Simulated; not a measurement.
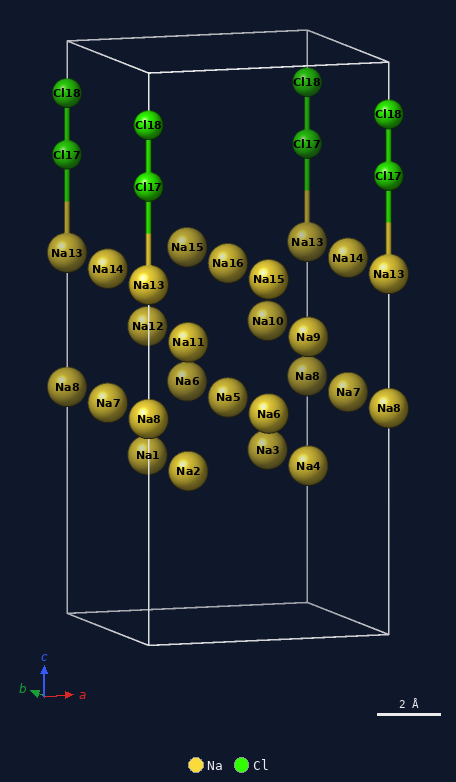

*The starting structure (ball-and-stick view of the cell of the calculation, with the vacuum cut short, seen slightly off an axis; atoms are numbered from 1 in the order of the input). An atom can appear more than once, as a periodic image.*

# Run report: Na₈Cl, geometry relaxation (part 1 of 4)

- system: Na₈Cl (slab, 18 atoms in the cell)
- method: DFT PBE+D3(BJ), scalar-relativistic, plane waves, PAW, no spin polarisation

The structure derives from an entry of the Crystallography Open Database. The input holds or restrains some coordinates. Forces given for the steps count only the free coordinates. It belongs to a series of runs on one base structure; here: 1 Cl2 a cell, upright, over a top Na site. Figures and captions count atoms from 1; the log counts them from 0 in places.

Log
```
Engine: dft, x86_64-unknown-linux-gnu
Pseudopotentials: kind: paw
Pseudopotential: Na, paw, valence charge 9, recommended cutoff 420 eV (normal), Na.paw
Pseudopotential: Cl, paw, valence charge 7, recommended cutoff 420 eV (normal), Cl.paw
Functional definition: PBE
  parameter kappa = 0.804
  parameter beta = 0.06672455060314922
  exchange = pbe_x(kappa = kappa, mu = beta*pi^2/3)
  correlation = pbe_c(beta = beta)
Crystal: 18 atoms, lattice volume = 1737.136 Å³
Basis set: ecut = 420 eV, 33999 PW (Γ), exchange–correlation on 120×120×360 points (8 copies of the dense FFT grid, shifted against one another)
Bands: 97, of which v1, the nominal top of the filled ones, is band 79 counted from 1 (78 counted from 0)
Symmetry: 8 space group operations
Space group: P4mm (ITA 99), of the structure as read, at distance tolerance 1.2e-4 Å
k-points: 3 of 9
Non-local potential: Na, projectors of the file, l = 0: 3, l = 1: 2, l = 2: 1
Non-local potential: Cl, projectors of the file, l = 0: 2, l = 1: 2, l = 2: 2
PAW form: soft (Blöchl's): semilocal exchange-correlation on the pseudo side does not see the compensation charge
PAW one-centre angular grid: Na, 110 points (default); XC on 64 Gauss nodes
PAW one-centre angular grid: Cl, 110 points (default); XC on 64 Gauss nodes
Initial density: superposition of atomic densities (neutral atoms: chi_scale 0, normalization atom), corrected by the library's trained network
Initial wavefunctions: pseudopotential atomic-orbital guess
Functional: x = pbe(κ = 0.804, μ = 0.2195149727645171), c = pbe(β = 0.06672455060314922)
SCF iter   1: F=—  HF=-25943.166118 eV  |F-HF|=—  |Δ(HF+E_count)|=         —  Δρ=1.26e-2  dr2=1.60e1  ethr=1.77e-3  p=-0.346 e·Å  D=-3.61e-2 V/Å  ΔV_dip=0.94 eV  dr2_dipole=6.77e0  V_vac-E_F(+/−)=3.66/2.72 eV  ⟨swp⟩=16.7  Hψ=1962  notcnv=0
efield: sawtooth ramp at fractional position 0.0079 (placed from the atoms, in the widest stretch of the axis that holds none; the zero of the levels goes with the place), width 0.0400; the density the first Hamiltonian is built on has a dipole p = -0.346 e·Å; the dipole correction subtracts the counter field D = -3.61e-2 V/Å, which shifts the + side's vacuum level by +0.94 eV against the − side's; the planar-averaged density in the ramp window peaks in size at 6.7e-6 e/Å³
preconditioner: auto → LDOS  [insulator: Δε(μ)=0.198 eV  Ē_g=4.074 eV  σ=0.100 eV  W_gap=0.84  n_scr=194 (ndim 8)  ℏωp=4.4 eV  f_vac=0.565  D(μ)=4.01/eV (n_scr^D=4)  ε∞_Penn≈2.1  β→1.0]
SCF iter   2: F=—  HF=-25943.207934 eV  |F-HF|=—  |Δ(HF+E_count)|=   4.18e-2  Δρ=6.71e-3  dr2=4.20e0  ethr=1.77e-3  p=-1.192 e·Å  D=-1.24e-1 V/Å  ΔV_dip=3.24 eV  dr2_dipole=1.97e0  V_vac-E_F(+/−)=5.93/2.69 eV  ⟨swp⟩=3.0  Hψ=414  notcnv=0  defer=26
SCF iter   3: F=—  HF=-25942.666664 eV  |F-HF|=—  |Δ(HF+E_count)|=   5.41e-1  Δρ=4.16e-3  dr2=1.88e0  ethr=1.77e-3  p=-1.021 e·Å  D=-1.06e-1 V/Å  ΔV_dip=2.78 eV  dr2_dipole=9.81e-1  V_vac-E_F(+/−)=5.45/2.67 eV  ⟨swp⟩=2.7  Hψ=406  notcnv=0  defer=25
SCF iter   4: F=—  HF=-25942.472409 eV  |F-HF|=—  |Δ(HF+E_count)|=   1.94e-1  Δρ=3.54e-3  dr2=1.31e0  ethr=1.19e-3  p=-0.889 e·Å  D=-9.26e-2 V/Å  ΔV_dip=2.42 eV  dr2_dipole=6.39e-1  V_vac-E_F(+/−)=5.11/2.69 eV  ⟨swp⟩=2.0  Hψ=342  notcnv=0  defer=24
SCF iter   5: F=—  HF=-25942.276952 eV  |F-HF|=—  |Δ(HF+E_count)|=   1.95e-1  Δρ=2.48e-3  dr2=6.18e-1  ethr=8.30e-4  p=-0.733 e·Å  D=-7.63e-2 V/Å  ΔV_dip=1.99 eV  dr2_dipole=2.92e-1  V_vac-E_F(+/−)=4.67/2.68 eV  ⟨swp⟩=2.0  Hψ=276  notcnv=0  defer=24
SCF iter   6: F=—  HF=-25942.193132 eV  |F-HF|=—  |Δ(HF+E_count)|=   8.38e-2  Δρ=6.85e-4  dr2=3.19e-2  ethr=3.91e-4  p=-0.605 e·Å  D=-6.30e-2 V/Å  ΔV_dip=1.65 eV  dr2_dipole=8.64e-3  V_vac-E_F(+/−)=4.37/2.73 eV  ⟨swp⟩=1.0  Hψ=336  notcnv=0  defer=23
SCF iter   7: F=—  HF=-25942.224328 eV  |F-HF|=—  |Δ(HF+E_count)|=   3.12e-2  Δρ=1.76e-3  dr2=3.57e-1  ethr=2.02e-5  p=-0.665 e·Å  D=-6.93e-2 V/Å  ΔV_dip=1.81 eV  dr2_dipole=1.78e-1  V_vac-E_F(+/−)=4.51/2.71 eV  ⟨swp⟩=2.0  Hψ=300  notcnv=0  defer=23
SCF iter   8: F=—  HF=-25942.195519 eV  |F-HF|=—  |Δ(HF+E_count)|=   2.88e-2  Δρ=8.28e-4  dr2=6.93e-2  ethr=2.02e-5  p=-0.608 e·Å  D=-6.34e-2 V/Å  ΔV_dip=1.65 eV  dr2_dipole=3.13e-2  V_vac-E_F(+/−)=4.37/2.72 eV  ⟨swp⟩=2.7  Hψ=363  notcnv=0  defer=22
SCF iter   9: F=—  HF=-25942.211685 eV  |F-HF|=—  |Δ(HF+E_count)|=   1.62e-2  Δρ=2.17e-3  dr2=5.30e-1  ethr=2.02e-5  p=-0.533 e·Å  D=-5.55e-2 V/Å  ΔV_dip=1.45 eV  dr2_dipole=2.45e-1  V_vac-E_F(+/−)=4.22/2.77 eV  ⟨swp⟩=2.0  Hψ=319  notcnv=0  defer=22  recentre
SCF iter  10: F=—  HF=-25942.197632 eV  |F-HF|=—  |Δ(HF+E_count)|=   1.41e-2  Δρ=1.18e-3  dr2=1.60e-1  ethr=2.02e-5  p=-0.551 e·Å  D=-5.74e-2 V/Å  ΔV_dip=1.50 eV  dr2_dipole=7.54e-2  V_vac-E_F(+/−)=4.26/2.76 eV  ⟨swp⟩=1.0  Hψ=336  notcnv=0  defer=22
SCF iter  11: F=—  HF=-25942.190999 eV  |F-HF|=—  |Δ(HF+E_count)|=   6.63e-3  Δρ=2.14e-4  dr2=5.06e-3  ethr=2.02e-5  p=-0.587 e·Å  D=-6.11e-2 V/Å  ΔV_dip=1.60 eV  dr2_dipole=2.26e-3  V_vac-E_F(+/−)=4.33/2.73 eV  ⟨swp⟩=2.0  Hψ=278  notcnv=0  defer=22
SCF iter  12: F=—  HF=-25942.190837 eV  |F-HF|=—  |Δ(HF+E_count)|=   1.61e-4  Δρ=1.25e-4  dr2=1.68e-3  ethr=3.20e-6  p=-0.584 e·Å  D=-6.09e-2 V/Å  ΔV_dip=1.59 eV  dr2_dipole=7.48e-4  V_vac-E_F(+/−)=4.32/2.73 eV  ⟨swp⟩=1.0  Hψ=268  notcnv=0  defer=22
SCF iter  13: F=-25942.190720 eV  HF=-25942.190751 eV  |F-HF|=3.16e-5  |Δ(HF+E_count)|=   8.59e-5  Δρ=1.50e-5  dr2=2.39e-5  ethr=2.53e-8  p=-0.581 e·Å  D=-6.05e-2 V/Å  ΔV_dip=1.58 eV  dr2_dipole=1.00e-5  V_vac-E_F(+/−)=4.31/2.73 eV  ⟨swp⟩=30.7  Hψ=2704  notcnv=0
SCF 1 converged in 13 iterations: F = -25942.190720 eV  dr2 = 2.39e-5
  greatest PAW one-centre occupation: 0.999 electrons in one spin orbital (limit 2), on the Na atom at site 12 (counted from 0), in its partial waves of l = 0
relax step   1: F+E_penalty+E_count = -25942.19071963 eV  Δ(F+E_penalty+E_count) = +0.000e0 eV  max|allowed force component| = 2.824e0 eV/Å  Δτ_max = 0.0000 Å  (13 SCF iters, dr2 threshold 4.00e-5 eV, accepted)
Initial density: handed on by an earlier stage of this run
Initial wavefunctions: those handed on with the density
SCF iter   1: F=—  HF=-25943.071526 eV  |F-HF|=—  |Δ(HF+E_count)|=         —  Δρ=1.02e-2  dr2=1.11e1  ethr=3.10e-3  p=-0.581 e·Å  D=-6.05e-2 V/Å  ΔV_dip=1.58 eV  dr2_dipole=5.08e0  V_vac-E_F(+/−)=4.52/2.94 eV  ⟨swp⟩=2.7  Hψ=438  notcnv=0  defer=23
efield: sawtooth ramp at fractional position 0.0079 (handed on by an earlier solve), width 0.0400; the density the first Hamiltonian is built on has a dipole p = -0.581 e·Å; the dipole correction subtracts the counter field D = -6.05e-2 V/Å, which shifts the + side's vacuum level by +1.58 eV against the − side's; the planar-averaged density in the ramp window peaks in size at 6.3e-6 e/Å³
preconditioner: auto → LDOS  [insulator: Δε(μ)=0.168 eV  Ē_g=4.084 eV  σ=0.100 eV  W_gap=0.77  n_scr=194 (ndim 8)  ℏωp=4.5 eV  f_vac=0.569  D(μ)=5.31/eV (n_scr^D=6)  ε∞_Penn≈2.2  β→1.0]
SCF iter   2: F=—  HF=-25942.927951 eV  |F-HF|=—  |Δ(HF+E_count)|=   1.44e-1  Δρ=4.97e-3  dr2=3.04e0  ethr=3.10e-3  p=-1.100 e·Å  D=-1.15e-1 V/Å  ΔV_dip=2.99 eV  dr2_dipole=1.36e0  V_vac-E_F(+/−)=5.75/2.76 eV  ⟨swp⟩=3.0  Hψ=411  notcnv=0  defer=24
SCF iter   3: F=—  HF=-25942.666900 eV  |F-HF|=—  |Δ(HF+E_count)|=   2.61e-1  Δρ=3.94e-3  dr2=1.65e0  ethr=1.92e-3  p=-1.005 e·Å  D=-1.05e-1 V/Å  ΔV_dip=2.73 eV  dr2_dipole=7.73e-1  V_vac-E_F(+/−)=5.46/2.73 eV  ⟨swp⟩=2.0  Hψ=350  notcnv=0  defer=27
SCF iter   4: F=—  HF=-25942.493492 eV  |F-HF|=—  |Δ(HF+E_count)|=   1.73e-1  Δρ=2.36e-3  dr2=4.85e-1  ethr=1.04e-3  p=-0.866 e·Å  D=-9.02e-2 V/Å  ΔV_dip=2.36 eV  dr2_dipole=2.07e-1  V_vac-E_F(+/−)=5.09/2.73 eV  ⟨swp⟩=2.0  Hψ=265  notcnv=0  defer=27
SCF iter   5: F=—  HF=-25942.478460 eV  |F-HF|=—  |Δ(HF+E_count)|=   1.50e-2  Δρ=2.03e-3  dr2=4.55e-1  ethr=3.07e-4  p=-0.789 e·Å  D=-8.22e-2 V/Å  ΔV_dip=2.15 eV  dr2_dipole=2.03e-1  V_vac-E_F(+/−)=4.93/2.78 eV  ⟨swp⟩=1.7  Hψ=343  notcnv=0  defer=23
SCF iter   6: F=—  HF=-25942.467613 eV  |F-HF|=—  |Δ(HF+E_count)|=   1.08e-2  Δρ=9.19e-4  dr2=8.18e-2  ethr=2.88e-4  p=-0.839 e·Å  D=-8.74e-2 V/Å  ΔV_dip=2.28 eV  dr2_dipole=3.84e-2  V_vac-E_F(+/−)=5.02/2.74 eV  ⟨swp⟩=1.0  Hψ=268  notcnv=0  defer=23
SCF iter   7: F=—  HF=-25942.469837 eV  |F-HF|=—  |Δ(HF+E_count)|=   2.22e-3  Δρ=1.15e-3  dr2=1.29e-1  ethr=5.18e-5  p=-0.842 e·Å  D=-8.77e-2 V/Å  ΔV_dip=2.29 eV  dr2_dipole=5.70e-2  V_vac-E_F(+/−)=5.03/2.74 eV  ⟨swp⟩=1.0  Hψ=273  notcnv=0  defer=23
SCF iter   8: F=—  HF=-25942.467272 eV  |F-HF|=—  |Δ(HF+E_count)|=   2.56e-3  Δρ=8.77e-4  dr2=7.59e-2  ethr=5.18e-5  p=-0.837 e·Å  D=-8.71e-2 V/Å  ΔV_dip=2.28 eV  dr2_dipole=3.40e-2  V_vac-E_F(+/−)=5.01/2.74 eV  ⟨swp⟩=1.0  Hψ=268  notcnv=0  defer=23
SCF iter   9: F=—  HF=-25942.464259 eV  |F-HF|=—  |Δ(HF+E_count)|=   3.01e-3  Δρ=2.61e-4  dr2=6.51e-3  ethr=4.81e-5  p=-0.825 e·Å  D=-8.59e-2 V/Å  ΔV_dip=2.24 eV  dr2_dipole=2.94e-3  V_vac-E_F(+/−)=4.99/2.75 eV  ⟨swp⟩=1.0  Hψ=268  notcnv=0  defer=23
SCF iter  10: F=—  HF=-25942.464038 eV  |F-HF|=—  |Δ(HF+E_count)|=   2.21e-4  Δρ=9.90e-5  dr2=9.87e-4  ethr=4.12e-6  p=-0.822 e·Å  D=-8.56e-2 V/Å  ΔV_dip=2.24 eV  dr2_dipole=4.37e-4  V_vac-E_F(+/−)=4.98/2.75 eV  ⟨swp⟩=1.0  Hψ=336  notcnv=0  defer=23
SCF iter  11: F=-25942.464000 eV  HF=-25942.464003 eV  |F-HF|=3.67e-6  |Δ(HF+E_count)|=   3.48e-5  Δρ=6.36e-6  dr2=3.26e-6  ethr=6.33e-8  p=-0.820 e·Å  D=-8.55e-2 V/Å  ΔV_dip=2.23 eV  dr2_dipole=1.05e-6  V_vac-E_F(+/−)=4.98/2.75 eV  ⟨swp⟩=22.3  Hψ=2583  notcnv=0
SCF 2 converged in 11 iterations: F = -25942.464000 eV  dr2 = 3.26e-6
  greatest PAW one-centre occupation: 0.999 electrons in one spin orbital (limit 2), on the Na atom at site 3 (counted from 0), in its partial waves of l = 0
relax step   2: F+E_penalty+E_count = -25942.46399981 eV  Δ(F+E_penalty+E_count) = -2.733e-1 eV  max|allowed force component| = 1.651e0 eV/Å  Δτ_max = 0.1441 Å  (11 SCF iters, dr2 threshold 1.00e-4 eV, accepted)
[... from here on the SCF iterations and repeated set-up lines of each step are left out, up to the last step ...]
SCF 3 converged in 12 iterations: F = -25942.706417 eV  dr2 = 2.08e-5
relax step   3: F+E_penalty+E_count = -25942.70641724 eV  Δ(F+E_penalty+E_count) = -2.424e-1 eV  max|allowed force component| = 1.072e0 eV/Å  Δτ_max = 0.1940 Å  (12 SCF iters, dr2 threshold 1.00e-4 eV, accepted)
SCF 4 converged in 12 iterations: F = -25942.876115 eV  dr2 = 1.33e-5
relax step   4: F+E_penalty+E_count = -25942.87611530 eV  Δ(F+E_penalty+E_count) = -1.697e-1 eV  max|allowed force component| = 4.119e-1 eV/Å  Δτ_max = 0.1942 Å  (12 SCF iters, dr2 threshold 1.00e-4 eV, accepted)
SCF 5 converged in 10 iterations: F = -25942.936099 eV  dr2 = 1.25e-6
relax step   5: F+E_penalty+E_count = -25942.93609850 eV  Δ(F+E_penalty+E_count) = -5.998e-2 eV  max|allowed force component| = 6.093e-1 eV/Å  Δτ_max = 0.1936 Å  (10 SCF iters, dr2 threshold 2.51e-5 eV, accepted)
SCF 6 converged in 8 iterations: F = -25943.045932 eV  dr2 = 1.41e-5
relax step   6: F+E_penalty+E_count = -25943.04593239 eV  Δ(F+E_penalty+E_count) = -1.098e-1 eV  max|allowed force component| = 1.929e-1 eV/Å  Δτ_max = 0.1945 Å  (8 SCF iters, dr2 threshold 5.48e-5 eV, accepted)
SCF 7 converged in 9 iterations: F = -25943.160510 eV  dr2 = 3.46e-6
relax step   7: F+E_penalty+E_count = -25943.16051021 eV  Δ(F+E_penalty+E_count) = -1.146e-1 eV  max|allowed force component| = 2.939e-1 eV/Å  Δτ_max = 0.2000 Å  (9 SCF iters, dr2 threshold 3.73e-6 eV, accepted)
SCF 8 converged in 10 iterations: F = -25943.269991 eV  dr2 = 4.01e-6
relax step   8: F+E_penalty+E_count = -25943.26999076 eV  Δ(F+E_penalty+E_count) = -1.095e-1 eV  max|allowed force component| = 2.092e-1 eV/Å  Δτ_max = 0.1985 Å  (10 SCF iters, dr2 threshold 8.66e-6 eV, accepted)
SCF 9 converged in 9 iterations: F = -25943.375700 eV  dr2 = 5.69e-6
relax step   9: F+E_penalty+E_count = -25943.37569998 eV  Δ(F+E_penalty+E_count) = -1.057e-1 eV  max|allowed force component| = 1.682e-1 eV/Å  Δτ_max = 0.1979 Å  (9 SCF iters, dr2 threshold 2.22e-5 eV, accepted)
SCF 10 converged in 9 iterations: F = -25943.473179 eV  dr2 = 5.02e-7
relax step  10: F+E_penalty+E_count = -25943.47317900 eV  Δ(F+E_penalty+E_count) = -9.748e-2 eV  max|allowed force component| = 1.306e-1 eV/Å  Δτ_max = 0.1950 Å  (9 SCF iters, dr2 threshold 1.43e-5 eV, accepted)
SCF 11 converged in 9 iterations: F = -25943.567378 eV  dr2 = 8.75e-6
relax step  11: F+E_penalty+E_count = -25943.56737804 eV  Δ(F+E_penalty+E_count) = -9.420e-2 eV  max|allowed force component| = 1.289e-1 eV/Å  Δτ_max = 0.1950 Å  (9 SCF iters, dr2 threshold 1.03e-5 eV, accepted)
SCF 12 converged in 8 iterations: F = -25943.662690 eV  dr2 = 5.40e-6
relax step  12: F+E_penalty+E_count = -25943.66269032 eV  Δ(F+E_penalty+E_count) = -9.531e-2 eV  max|allowed force component| = 2.274e-1 eV/Å  Δτ_max = 0.1951 Å  (8 SCF iters, dr2 threshold 1.00e-5 eV, accepted)
SCF 13 converged in 6 iterations: F = -25943.790311 eV  dr2 = 3.93e-5
relax step  13: F+E_penalty+E_count = -25943.79031067 eV  Δ(F+E_penalty+E_count) = -1.276e-1 eV  max|allowed force component| = 3.357e-1 eV/Å  Δτ_max = 0.1904 Å  (6 SCF iters, dr2 threshold 5.04e-5 eV, accepted)
SCF 14 converged in 6 iterations: F = -25943.939894 eV  dr2 = 4.02e-5
relax step  14: F+E_penalty+E_count = -25943.93989403 eV  Δ(F+E_penalty+E_count) = -1.496e-1 eV  max|allowed force component| = 3.066e-1 eV/Å  Δτ_max = 0.1912 Å  (6 SCF iters, dr2 threshold 1.00e-4 eV, accepted)
SCF 15 converged in 6 iterations: F = -25944.051062 eV  dr2 = 2.60e-5
relax step  15: F+E_penalty+E_count = -25944.05106230 eV  Δ(F+E_penalty+E_count) = -1.112e-1 eV  max|allowed force component| = 3.510e-1 eV/Å  Δτ_max = 0.1954 Å  (6 SCF iters, dr2 threshold 7.84e-5 eV, accepted)
SCF 16 converged in 6 iterations: F = -25944.116023 eV  dr2 = 9.20e-6
relax step  16: F+E_penalty+E_count = -25944.11602269 eV  Δ(F+E_penalty+E_count) = -6.496e-2 eV  max|allowed force component| = 1.647e-1 eV/Å  Δτ_max = 0.1942 Å  (6 SCF iters, dr2 threshold 1.00e-4 eV, accepted)
SCF 17 converged in 6 iterations: F = -25944.160793 eV  dr2 = 5.06e-6
relax step  17: F+E_penalty+E_count = -25944.16079283 eV  Δ(F+E_penalty+E_count) = -4.477e-2 eV  max|allowed force component| = 6.433e-2 eV/Å  Δτ_max = 0.1933 Å  (6 SCF iters, dr2 threshold 5.98e-6 eV, accepted)
SCF 18 converged in 10 iterations: F = -25944.188247 eV  dr2 = 7.23e-10
relax step  18: F+E_penalty+E_count = -25944.18824659 eV  Δ(F+E_penalty+E_count) = -2.745e-2 eV  max|allowed force component| = 4.071e-2 eV/Å  Δτ_max = 0.1919 Å  (10 SCF iters, accepted)
SCF 19 converged in 8 iterations: F = -25944.199038 eV  dr2 = 4.82e-8
relax step  19: F+E_penalty+E_count = -25944.19903755 eV  Δ(F+E_penalty+E_count) = -1.079e-2 eV  max|allowed force component| = 3.351e-2 eV/Å  Δτ_max = 0.1939 Å  (8 SCF iters, accepted)
SCF 20 converged in 8 iterations: F = -25944.199972 eV  dr2 = 6.88e-9
```

Run time: the PBE+D3(BJ) relaxation behind this (18 atoms in its input) took 3.3 min of wall time on 4 threads of Intel Xeon Platinum 8488C (Sapphire Rapids), with a peak memory of 2.5 GiB. Command: `dft run input.yaml --threads 4 --pin off --max-ram 12288MiB --backend cpu --events-out ev --progress --plain --runs-dir out`. The host was shared, so the time is rough. The program was a development build.
